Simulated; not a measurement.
# ZrO2 (P2_1/c): the dielectric response by several routes

Wanted: ε∞ of ZrO2 (P2_1/c) from perturbation theory, a sum over states and the RPA step of G0W0, with cost.

Program: an electronic-structure code. Level of theory: linear response on r2SCAN, plane waves, PAW. Results are calculated unless marked as measured.

## 1. The structure

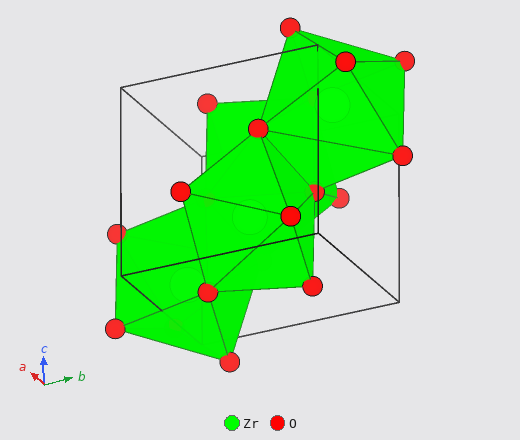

Start, viewed from a free direction; zirconium green, oxygen red. Some periodic images of atoms are drawn too.

The cell and positions come from the Crystallography Open Database and are kept as given unless a step says otherwise. The default PAW set here is soft_2. Its files were made with PBE.

## 2. Response to a homogeneous field

The response to a uniform field gives ε∞, a yardstick for the screening that GW builds on its mesh.

This step: dielectric response by perturbation theory, r2SCAN, plane waves, PAW.

input.yaml

```yaml
crystal:
  lattice:
    - [5.1487, 0.0, 0.0]
    - [0.0, 5.2023, 0.0]
    - [-0.8477618041, 0.0, 5.2551587544]
  atoms:
    - { symbol: Zr, position: [0.2762, 0.0397, 0.209] }
    - { symbol: Zr, position: [0.7238, 0.5397, 0.291] }
    - { symbol: Zr, position: [0.7238, 0.9603, 0.791] }
    - { symbol: Zr, position: [0.2762, 0.4603, 0.709] }
    - { symbol: O, position: [0.449, 0.7559, 0.4792] }
    - { symbol: O, position: [0.551, 0.2559, 0.0208] }
    - { symbol: O, position: [0.551, 0.2441, 0.5208] }
    - { symbol: O, position: [0.449, 0.7441, 0.9792] }
    - { symbol: O, position: [0.0694, 0.3315, 0.3463] }
    - { symbol: O, position: [0.9306, 0.8315, 0.1537] }
    - { symbol: O, position: [0.9306, 0.6685, 0.6537] }
    - { symbol: O, position: [0.0694, 0.1685, 0.8463] }
kpoints:
  mp_grid: { grid: [4, 4, 4] }
hamiltonian:
  xc: r2scan
scf:
  occupations: { method: fixed }
dielectric: {}
```

Started as:

```sh
> dft run input.yaml --threads 3 --pin off --max-ram 92160MiB --backend cuda --events-out ev --progress --plain --runs-dir out --devices 1 --max-vram 13GiB
```

Numbers of over 12 decimals in the logs are rounded to 6 here.

What it wrote:

```text
GPUs: using 1 of 1 available (devices: 1).
Engine: dft, x86_64-unknown-linux-gnu
Pseudopotentials: kind: paw
Pseudopotential: Zr, paw, valence charge 12, recommended cutoff 500 eV (meta_gga), Zr.paw
Pseudopotential: O, paw, valence charge 6, recommended cutoff 500 eV (meta_gga), O.paw
Functional definition: r2SCAN
  parameter k0 = 0.174
  parameter k1 = 0.065
  parameter a1 = 4.9479
  exchange = r2scan_x(k0 = k0, k1 = k1, a1 = a1)
  correlation = r2scan_c
device memory: the entry about to start is reckoned to put 3.4 GiB on a device that reports 46.6 GiB free (of which the cap on the GPU budget leaves the run 13.0 GiB)
GPU FFT provider: cuFFT
GPU libraries: cuBLAS 13.8.2, cuFFT 12.4.0, cuSOLVER 12.3.4
Crystal: 12 atoms, lattice volume = 140.760 Å³
Basis set: ecut = 500 eV, 3617 PW (Γ), exchange–correlation on 160×160×160 points (64 copies of the dense FFT grid, shifted against one another)
Bands: 60, of which v1, the nominal top of the filled ones, is band 48 counted from 1 (47 counted from 0)
Symmetry: 4 space group operations
k-points: 36 of 64 (irreducible under 1 space group operation, time reversal used)
Non-local potential: Zr, projectors of the file, l = 0: 3, l = 1: 2, l = 2: 2, l = 3: 2
Non-local potential: O, projectors of the file, l = 0: 2, l = 1: 2, l = 2: 1
PAW form: soft (Blöchl's): semilocal exchange-correlation on the pseudo side does not see the compensation charge
PAW frozen core: Zr, regenerated for the run's functional (the file was generated under x = pbe(κ = 0.804, μ = 0.219515), c = pbe(β = 0.066725))
PAW frozen core: O, regenerated for the run's functional (the file was generated under x = pbe(κ = 0.804, μ = 0.219515), c = pbe(β = 0.066725))
PAW one-centre angular grid: Zr, 590 points (default); XC on 160 Gauss nodes
PAW one-centre angular grid: O, 302 points (default); XC on 160 Gauss nodes
Initial density: superposition of atomic densities (neutral atoms: chi_scale 0, normalization atom), corrected by the library's trained network
Initial wavefunctions: pseudopotential atomic-orbital guess
GPU buffer pool allocated for 64000 grid points (all kernels)
GPU transforms: local potential and band sums: pruned to the plane-wave sphere, on 40×40×40
Functional: x = r2scan, c = r2scan; τ floored in thin density (d = 2e-4 eV/Å³)
SCF iter   1: F=—  HF=-21352.673828 eV  |F-HF|=—  |Δ(HF+E_count)|=         —  Δρ=1.41e-2  dr2=3.37e-1  dr2_τ=7.39e-1  ethr=1.77e-3  ⟨swp⟩=4.8  Hψ=6806  notcnv=0  defer=353
preconditioner: auto → Resta (q_TF=auto, 2.560 Å⁻¹)  ε∞=3.7  [insulator: Δε(μ)=4.483 eV  Ē_g=17.820 eV  n_scr=34 (ndim 8)  ℏωp=29.4 eV  f_vac=0.028  ε∞_Penn≈3.7]
SCF iter   2: F=—  HF=-21352.901224 eV  |F-HF|=—  |Δ(HF+E_count)|=   2.27e-1  Δρ=6.56e-3  dr2=2.60e-2  dr2_τ=1.29e-2  ethr=3.51e-4  ⟨swp⟩=2.0  Hψ=3710  notcnv=0  defer=344
SCF iter   3: F=—  HF=-21352.900625 eV  |F-HF|=—  |Δ(HF+E_count)|=   5.99e-4  Δρ=2.74e-3  dr2=5.55e-3  dr2_τ=7.56e-4  ethr=2.71e-5  ⟨swp⟩=2.7  Hψ=3723  notcnv=0  defer=360
SCF iter   4: F=—  HF=-21352.900821 eV  |F-HF|=—  |Δ(HF+E_count)|=   1.96e-4  Δρ=5.23e-4  dr2=2.36e-4  dr2_τ=5.01e-5  ethr=5.78e-6  ⟨swp⟩=2.1  Hψ=3552  notcnv=0  defer=360
SCF iter   5: F=—  HF=-21352.900731 eV  |F-HF|=—  |Δ(HF+E_count)|=   9.01e-5  Δρ=2.16e-4  dr2=5.47e-5  dr2_τ=1.00e-5  ethr=2.46e-7  ⟨swp⟩=2.0  Hψ=3140  notcnv=0  defer=351
SCF iter   6: F=—  HF=-21352.900731 eV  |F-HF|=—  |Δ(HF+E_count)|=   4.35e-7  Δρ=5.00e-5  dr2=3.39e-6  dr2_τ=2.79e-7  ethr=5.70e-8  ⟨swp⟩=2.0  Hψ=2810  notcnv=0  defer=220
SCF iter   7: F=—  HF=-21352.900710 eV  |F-HF|=—  |Δ(HF+E_count)|=   2.07e-5  Δρ=2.42e-5  dr2=8.54e-7  dr2_τ=5.33e-8  ethr=3.54e-9  ⟨swp⟩=2.2  Hψ=3600  notcnv=0  defer=217
SCF iter   8: F=—  HF=-21352.900710 eV  |F-HF|=—  |Δ(HF+E_count)|=   1.32e-7  Δρ=2.76e-6  dr2=9.52e-9  dr2_τ=1.26e-9  ethr=8.90e-10  ⟨swp⟩=2.0  Hψ=3095  notcnv=0  defer=217
SCF iter   9: F=—  HF=-21352.900710 eV  |F-HF|=—  |Δ(HF+E_count)|=  8.59e-10  Δρ=5.22e-7  dr2=3.27e-10  dr2_τ=3.97e-11  ethr=9.91e-12  ⟨swp⟩=2.0  Hψ=3191  notcnv=0  defer=217
SCF iter  10: F=-21352.900710 eV  HF=-21352.900710 eV  |F-HF|=3.64e-12  |Δ(HF+E_count)|=  8.37e-11  Δρ=1.11e-7  dr2=1.79e-11  dr2_τ=1.60e-12  ethr=1.00e-12  ⟨swp⟩=11.2  Hψ=7650  notcnv=0
SCF 1 converged in 10 iterations: F = -21352.900710 eV  dr2 = 1.79e-11
  greatest PAW one-centre occupation: 0.991 electrons in one spin orbital (limit 2), on the Zr atom at site 3 (counted from 0), in its partial waves of l = 1
the response reads at least the filled bands of the reference SCF and the lowest empty band at each k-point, and that SCF's band table does not vouch for those bands. The notice of the band table in this run's record says why
device memory: the entry about to start is reckoned to put 0.8 GiB on a device that reports 42.4 GiB free (of which the cap on the GPU budget leaves the run 12.9 GiB)
NSCF: frozen V_eff on 1 k-points
device memory: the entry about to start is reckoned to put 0.8 GiB on a device that reports 42.4 GiB free (of which the cap on the GPU budget leaves the run 12.9 GiB)
NSCF: frozen V_eff on 1 k-points
device memory: the entry about to start is reckoned to put 0.1 GiB (of the 0.2 GiB reckoned in all, the device holds 0.1 GiB already) on a device that reports 42.2 GiB free (of which the cap on the GPU budget leaves the run 12.9 GiB)
device memory: the entry about to start is reckoned to put 5.9 GiB (of the 6.0 GiB reckoned in all, the device holds 0.1 GiB already) on a device that reports 42.2 GiB free (of which the cap on the GPU budget leaves the run 12.9 GiB)
DFPT response loops at Γ: preconditioner auto → none (the input reference at scf.mixing.eps_inf says where Resta's filter doesn't serve); β = 0.50; Broyden in place of MSR1
── the response to a field inside a basis, on 4×4×4 k-points: an SCF that follows is theirs, and a resumed run solves both again ──
device memory: the entry about to start is reckoned to put 0.8 GiB on a device that reports 48.8 GiB free (of which the cap on the GPU budget leaves the run 12.9 GiB)
GPU FFT provider: cuFFT
GPU libraries: cuBLAS 13.8.2, cuFFT 12.4.0, cuSOLVER 12.3.4
Bands: 49, of which v1, the nominal top of the filled ones, is band 48 counted from 1 (47 counted from 0)
k-points: 16 of 64
Initial density: handed on by an earlier stage of this run
Initial wavefunctions: pseudopotential atomic-orbital guess (no wavefunctions were taken with the density)
GPU buffer pool allocated for 64000 grid points (all kernels)
GPU transforms: band sums: pruned to the plane-wave sphere, on 40×40×40
Eigensolver: Dense (16 Hₖ)
SCF iter   1: F=—  HF=-21352.637540 eV  |F-HF|=—  |Δ(HF+E_count)|=         —  Δρ=6.69e-4  dr2=1.30e-4  dr2_τ=2.35e-4  ethr=1.00e-1
preconditioner: auto → Resta (q_TF=auto, 2.560 Å⁻¹)  ε∞=4.3  [insulator: Δε(μ)=4.340 eV  Ē_g=16.269 eV  n_scr=34 (ndim 8)  ℏωp=29.4 eV  f_vac=0.027  ε∞_Penn≈4.3]
SCF iter   2: F=—  HF=-21352.637722 eV  |F-HF|=—  |Δ(HF+E_count)|=   1.82e-4  Δρ=3.53e-4  dr2=3.55e-5  dr2_τ=2.53e-5  ethr=1.36e-7
SCF iter   3: F=—  HF=-21352.637790 eV  |F-HF|=—  |Δ(HF+E_count)|=   6.87e-5  Δρ=8.53e-5  dr2=5.07e-6  dr2_τ=2.00e-6  ethr=3.70e-8
SCF iter   4: F=—  HF=-21352.637792 eV  |F-HF|=—  |Δ(HF+E_count)|=   1.22e-6  Δρ=1.65e-5  dr2=2.75e-7  dr2_τ=2.37e-8  ethr=5.28e-9
SCF iter   5: F=-21352.637792 eV  HF=-21352.637792 eV  |F-HF|=2.92e-8  |Δ(HF+E_count)|=   2.39e-7  Δρ=6.43e-6  dr2=4.20e-8  dr2_τ=8.92e-9  ethr=2.86e-10
SCF 1 converged in 5 iterations: F = -21352.637792 eV  dr2 = 4.20e-8
  greatest PAW one-centre occupation: 0.990 electrons in one spin orbital (limit 2), on the Zr atom at site 3 (counted from 0), in its partial waves of l = 1
device memory: the entry about to start is reckoned to put 0.1 GiB (of the 0.1 GiB reckoned in all, the device holds 0.1 GiB already) on a device that reports 48.1 GiB free (of which the cap on the GPU budget leaves the run 12.8 GiB)
device memory: the entry about to start is reckoned to put 4.2 GiB on a device that reports 46.5 GiB free (of which the cap on the GPU budget leaves the run 12.8 GiB)
DFPT response loops at Γ: mixed as the last ones told, above
SCF converged after 10 iterations
Free energy (F): -21352.900710 eV
Harris-Foulkes:  -21352.900710 eV  (|F-HF|=3.64e-12)
Internal energy: -21352.900710 eV  (E = F + TS)
E sigma→0 (E₀):  -21352.900710 eV
Fermi energy:    10.196326 eV
--- Per-component energies (eV) ---
  E_band       = -442.644547
  E_kinetic    = 2757.080938
  E_local      = -5078.380351  (includes V_loc(G=0)·N_el)
  E_nonlocal   = 678.204324
  E_hartree    = 1706.451623
  E_xc         = -1221.653899
  E_vxc        = -1704.961128  (∫ρ·V_xc dr)
  E_paw        = -13158.506758  (= ΣΔE_a)
  E_vpaw       = -611.467659  (= ΣTr[D̂ρ^β])
  E_aug_tail   = 0.008199  (compensation charges beyond the density's cutoff)
  E_vtau       = 103.967919  (kinetic-family band-sum trace: ∫τ·v_τ [+ j·A + Jᵃ·Aᵃ] dr)
  E_ewald      = -7035.190292
  E_core_change = -0.914494  (= ΣΔE_core)
  E_smearing   = -0.000000  (= −TS)
  E_closure    = 0.000000  (closes the sum)
  Σ components = -21352.900710   (vs F -21352.900710, Δ=0.00e0)
--- Band table (eV; the first three rows and the last of 36) ---
  k-point 0: bands = [... 44 lower, 9.5841, 9.6805, 9.9702, 10.1963, 14.7237, 15.0982, 15.3452, 15.6361, ... 8 higher]
  k-point 1: bands = [... 44 lower, 9.5595, 9.6098, 9.7997, 9.9595, 14.7839, 15.1073, 15.1230, 15.5481, ... 8 higher]
  k-point 2: bands = [... 44 lower, 9.4151, 9.4151, 9.7296, 9.7296, 14.9362, 14.9362, 15.2580, 15.2580, ... 8 higher]
  k-point 35: bands = [... 44 lower, 9.1780, 9.1780, 9.4927, 9.4927, 14.7822, 14.7822, 15.3296, 15.3296, ... 8 higher]
--- Dielectric response (ions clamped): 3 representative field directions + reference, inside a basis on a mesh of 64 k-points (Σ response iterations 18) ---
  ε∞ (high-frequency dielectric tensor):
        4.956591    -0.000000     0.134675
       -0.000000     4.978838     0.000000
        0.134675     0.000000     4.651749
  Born effective charges Z* (e; rows j = field, columns β = displacement):
    site 0:
         5.51289   -0.39928    0.19315
        -0.16632    5.51218    0.17962
         0.19907    0.36652    4.93669
    site 1:
         5.51289    0.39928    0.19315
         0.16632    5.51218   -0.17962
         0.19907   -0.36652    4.93669
    site 2:
         5.51289   -0.39928    0.19315
        -0.16632    5.51218    0.17962
         0.19907    0.36652    4.93669
    site 3:
         5.51289    0.39928    0.19315
         0.16632    5.51218   -0.17962
         0.19907   -0.36652    4.93669
    site 4:
        -2.47592    0.15749    0.01410
         0.20242   -2.80028    0.40409
        -0.01860    0.43785   -2.62051
    site 5:
        -2.47592   -0.15749    0.01410
        -0.20242   -2.80028   -0.40409
        -0.01860   -0.43785   -2.62051
    site 6:
        -2.47592    0.15749    0.01410
         0.20242   -2.80028    0.40409
        -0.01860    0.43785   -2.62051
    site 7:
        -2.47592   -0.15749    0.01410
        -0.20242   -2.80028   -0.40409
        -0.01860   -0.43785   -2.62051
    site 8:
        -3.03697    1.14541   -0.20725
         1.38402   -2.71190   -0.67698
        -0.18047   -0.71515   -2.31618
    site 9:
        -3.03697   -1.14541   -0.20725
        -1.38402   -2.71190    0.67698
        -0.18047    0.71515   -2.31618
    site 10:
        -3.03697    1.14541   -0.20725
         1.38402   -2.71190   -0.67698
        -0.18047   -0.71515   -2.31618
    site 11:
        -3.03697   -1.14541   -0.20725
        -1.38402   -2.71190    0.67698
        -0.18047    0.71515   -2.31618
  Z* charge neutrality: 1.016e-2 e pre-enforcement
  solved inside a basis spanned on kpoints, on 4×4×4 k-points, its susceptibility summed on 8×8×6: ε∞ is read to err by 1.9e-2, Z* by 2.1e-2 e (field_mesh: kpoints solves on kpoints); Z* is corrected for what the basis lacks
```

The job ended after 1.8 min (1 × NVIDIA H100 80GB HBM3 (shared by 6 runs) with 3 threads of AMD EPYC 7R13 (Zen 3), shared host; peak memory 3.1 GiB).

This step gave:

```
stated error of ε∞ : 0.019
```

One over ε∞ averages 0.21, somewhat under the quarter of exact exchange in PBE0.

High-frequency dielectric tensor:

```
4.96 0.00 0.13
0.00 4.98 0.00
0.13 0.00 4.65
```

Born effective charge (e), principal values of the symmetric part by kind of site:

```tsv
atom	atoms with these values	low	middle	high	mean
Zr1	4	4.72	5.44	5.80	5.32
O5	4	-3.17	-2.50	-2.23	-2.63
O9	4	-4.21	-2.65	-1.21	-2.69
```

In full for Zr1:

```
 5.51 -0.40  0.19
-0.17  5.51  0.18
 0.20  0.37  4.94
```

## 3. Independent-particle spectrum

The independent-particle spectrum shows where the oscillator strength lies, before excitons and local fields.

This step: independent-particle optics on r2SCAN, plane waves, PAW.

Edit input.yaml of step 2 so:

```diff
@@ -24,2 +24,4 @@
   occupations: { method: fixed }
-dielectric: {}
+  n_extra_bands: 96
+output:
+  optics: { e_range: [0, 25], de: 0.1, sigma: 0.2 }
```

What it wrote:

```text
[...]
GPUs: using 1 of 1 available (devices: 1).
[...]
GPU FFT provider: cuFFT
GPU libraries: cuBLAS 13.8.2, cuFFT 12.4.0, cuSOLVER 12.3.4
Crystal: 12 atoms, lattice volume = 140.760 Å³
Basis set: ecut = 500 eV, 3617 PW (Γ), exchange–correlation on 160×160×160 points (64 copies of the dense FFT grid, shifted against one another)
Bands: 144, of which v1, the nominal top of the filled ones, is band 48 counted from 1 (47 counted from 0)
Symmetry: 4 space group operations
[...]
k-points: 30 of 64
[...]
GPU buffer pool allocated for 64000 grid points (all kernels)
[...]
SCF iter   1: F=—  HF=-21352.674675 eV  |F-HF|=—  |Δ(HF+E_count)|=         —  Δρ=1.41e-2  dr2=3.36e-1  dr2_τ=7.37e-1  ethr=1.77e-3  ⟨swp⟩=4.0  Hψ=14744  notcnv=0  defer=2707
[...]
SCF iter  10: F=-21352.900710 eV  HF=-21352.900710 eV  |F-HF|=0.00e0  |Δ(HF+E_count)|=   1.43e-9  Δρ=6.73e-8  dr2=3.57e-12  dr2_τ=9.08e-13  ethr=1.00e-12  ⟨swp⟩=11.8  Hψ=33219  notcnv=0
SCF 1 converged in 10 iterations: F = -21352.900710 eV  dr2 = 3.57e-12
[...]
Optics k sum: 0 of 30 k-points
Optics k sum: 2 of 30 k-points
[...]
Optics k sum: 30 of 30 k-points
[...]
SCF converged after 10 iterations
Free energy (F): -21352.900710 eV
[...]
Internal energy: -21352.900710 eV  (E = F + TS)
E sigma→0 (E₀):  -21352.900710 eV
Fermi energy:    10.196327 eV
[...]
--- Band table (eV; the first three rows and the last of 30) ---
  k-point 0: bands = [... 44 lower, 9.5841, 9.6805, 9.9702, 10.1963, 14.7237, 15.0982, 15.3452, 15.6361, ... 92 higher]
  k-point 1: bands = [... 44 lower, 9.5595, 9.6098, 9.7997, 9.9595, 14.7839, 15.1073, 15.1230, 15.5481, ... 92 higher]
  k-point 2: bands = [... 44 lower, 9.4151, 9.4151, 9.7296, 9.7296, 14.9362, 14.9362, 15.2580, 15.2580, ... 92 higher]
  k-point 29: bands = [... 44 lower, 9.1780, 9.1780, 9.4927, 9.4927, 14.7822, 14.7822, 15.3296, 15.3296, ... 92 higher]
```

Run time: 1.8 min. Hardware: 1 × NVIDIA H100 80GB HBM3 (shared by 6 runs) with 3 threads; peak memory 3.2 GiB.

Numbers from this step:

```yaml
eps_infinity_without_local_fields_xx_yy_zz: 4.996, 4.981, 4.668
electrons_in_the_f_sum_xx_yy_zz: 73.49, 73.36, 73.08
bands_in_the_explicit_sum_the_static_value_is_completed_to_all_bands: 144
```

The sum gives ε∞ = 5.00, 4.98 and 4.67 without local fields.

The ε₂ has structure finer than the step of the table below, so its rows give means over 2 eV, whole bins alone (the curve runs from 0 to 25 eV). Peaks (eV: height): xx 7.0: 7.11, 9.3: 7.90; yy 9.3: 8.14; zz 9.3: 10.2.

Independent particles, no local fields, Gaussian width 0.2 eV. Table of ε₂ by photon energy; means over each step:

```tsv
photon energy (eV)	xx	yy	zz
2	0	0	0
4	0.132	0.352	0.0634
6	4.96	4.53	3.38
8	6.34	6.51	5.98
10	6.59	6.29	7.47
12	2.28	2.41	2.20
14	1.07	1.12	0.769
16	0.903	0.922	0.770
18	0.940	1.06	1.04
20	1.35	1.18	1.31
22	1.41	1.49	1.72
24	1.18	1.27	1.26
```

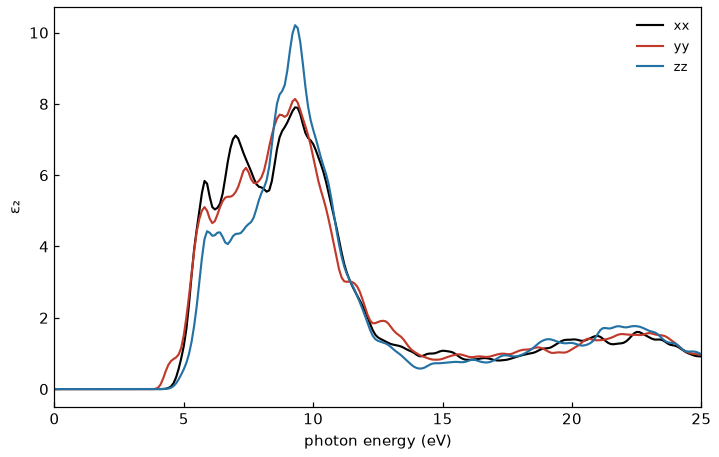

ε₂ against photon energy.

(Part 1 of 2 ends here.)

[Paths, hosts, dates, memory and timing lines, banners, echoed tables and standing remarks are left out of the program output.]

[Logs are printed without paths, hosts, clocks, repeated set-up lines and the standing remarks that a program may print on its own settings, such as how far it seeks lower states.]

[Runs of the session that timed out or met a known fault of the program may be left out.]

[Cells called generated may have been cut or substituted from an entry of the Crystallography Open Database or the Materials Project.]

[Hosts, paths, dates, database ids (printed as entryN), source tags and the programs' standing remarks are cut or masked in the printed files.]
